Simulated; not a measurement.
# V_P in BP by PBEsol and r²SCAN

A P vacancy (V_P) in BP (F4̄3m), in a supercell of 54 atoms, run with PBEsol and with r²SCAN, both on r²SCAN geometries. Chemical potentials are those of the pure elements in each functional. For P this is the P-rich limit, where the defect costs the most; other conditions shift all charge states alike. Each panel has its own valence edge at zero. The table lists the levels that lie inside the gap in both.

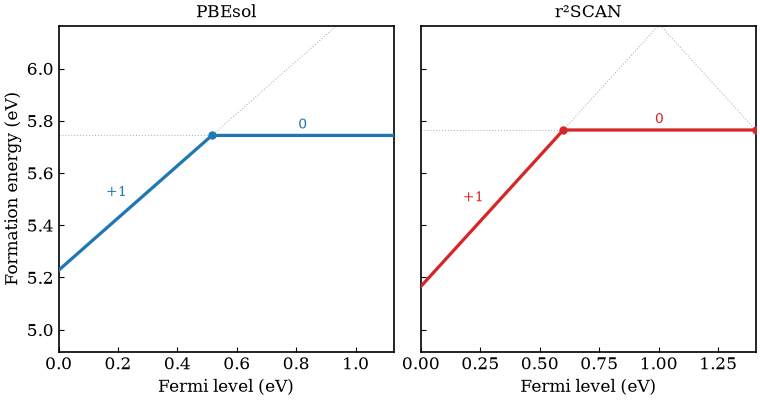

| level above the valence edge (eV) | PBEsol | r²SCAN |
| --- | --- | --- |
| ε(+1/0) | 0.52 | 0.60 |
| gap | 1.13 | 1.41 |

The gap opens from 1.13 eV in PBEsol to 1.41 eV in r²SCAN. Through the gap the lowest state goes +1 → 0 in PBEsol and +1 → 0 → −1 in r²SCAN. ε(+1/0) moves up by 0.08 eV, counted from each one's valence edge. Under these conditions the neutral defect costs 5.74 eV in PBEsol and 5.76 eV in r²SCAN. Charge states from +3 to −1 were run. Charges whose carriers would sit in a band of the host aren't drawn. Levels within about 0.2 eV of a band edge can't be told from shallow ones in a cell of 54 atoms. Dotted lines continue the other charge states.

Values given without a source come from calculations.

Measured cost of this study's runs, whether or not they are used above, all on 4 threads of Arm Neoverse V2, shared host:

| run | level | formula | atoms | charge | k-mesh | cutoff | runs | wall time |
| --- | --- | --- | --- | --- | --- | --- | --- | --- |
| relaxation of atoms | r2SCAN | B27P26 | 53 | -1 to +3 | 2×2×2 | 500 eV | 3 | 1.7 to 2.9 min each |
| relaxation of atoms | r2SCAN, spin-polarised | B27P26 | 53 | -1 to +3 | 2×2×2 | 500 eV | 4 | 4.5 to 6.6 min each |
| relaxation of atoms | r2SCAN | BP | 2 | 0 | 6×6×6 | 500 eV | 1 | 0.9 s |
| SCF, from a saved state | r2SCAN | B27P26 | 53 | -1 to +3 | 2×2×2 | 500 eV | 3 | 18 to 21 s each |
| SCF, from a saved state | r2SCAN, spin-polarised | B27P26 | 53 | 0 | 2×2×2 | 500 eV | 6 | 87 s to 1.7 min each |
| SCF and fields at the nuclei, from a saved state | r2SCAN, spin-polarised | B27P26 | 53 | -1 to +3 | 2×2×2 | 500 eV | 4 | 43 to 47 s each |
| SCF and bands | r2SCAN | BP | 2 | 0 | 6×6×6 | 500 eV | 1 | 1.5 s |
| place-levels (post-processing) | r2SCAN | B27P26 | 53 | 0 | – | – | 1 | 0.65 s |
| SCF | PBEsol | B27P26 | 53 | -1 to +3 | 2×2×2 | 420 eV | 3 | 15 to 16 s each |
| SCF | PBEsol, spin-polarised | B27P26 | 53 | -1 to +3 | 2×2×2 | 420 eV | 4 | 41 to 50 s each |
| SCF and bands | PBEsol | BP | 2 | 0 | 6×6×6 | 420 eV | 1 | 1 s |
| place-levels (post-processing) | PBEsol | B27P26 | 53 | 0 | – | – | 1 | 0.31 s |

Each time is that of one step. Some steps read the files of earlier runs, which need not all be listed here.
